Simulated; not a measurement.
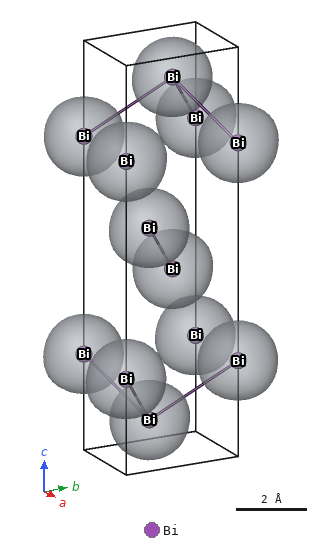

Bi. Isosurface of the valence pseudo-density at 0.4 e/Å³ (grey), seen slightly off an axis. Sticks mark near contacts.

Space group R-3m.

The calculation used Kohn-Sham DFT of a periodic cell, PBEsol, spin-orbit coupling, built-in PAW.

In a PAW calculation such maps are meaningful between the atoms, not at the nuclei.

```
Bi
1.0
     4.59468    0.00000    0.00000
    -2.29734    3.97911    0.00000
     0.00000    0.00000   11.96947
Bi
6
Direct
  0.66667 0.33333 0.09933
  0.33333 0.66667 0.43267
  0.00000 0.00000 0.76600
  0.00000 0.00000 0.23400
  0.66667 0.33333 0.56733
  0.33333 0.66667 0.90067
```

Which contacts does the surface bridge?

Answer. At this value the density breaks into separate islands; it holds about 75 % of the electrons treated as valence (semicore included). It bridges none of the near contacts. It is pinched off along the shortest Bi–Bi (3.10 Å) contacts. On the grid the lowest density along these lines, outside the cores, is 0.26 e/Å³ (Bi–Bi, 3.10 Å).

Cost: the run behind this (2 atoms in its input) needed 33 s on one thread of Arm Neoverse V1, with a peak memory of 0.54 GiB. The command was `dft run input.yaml --threads 1 --pin off --max-ram 2560MiB --backend cpu --events-out ev --progress --plain --runs-dir out`. The host was shared with other jobs. The program was a development build.
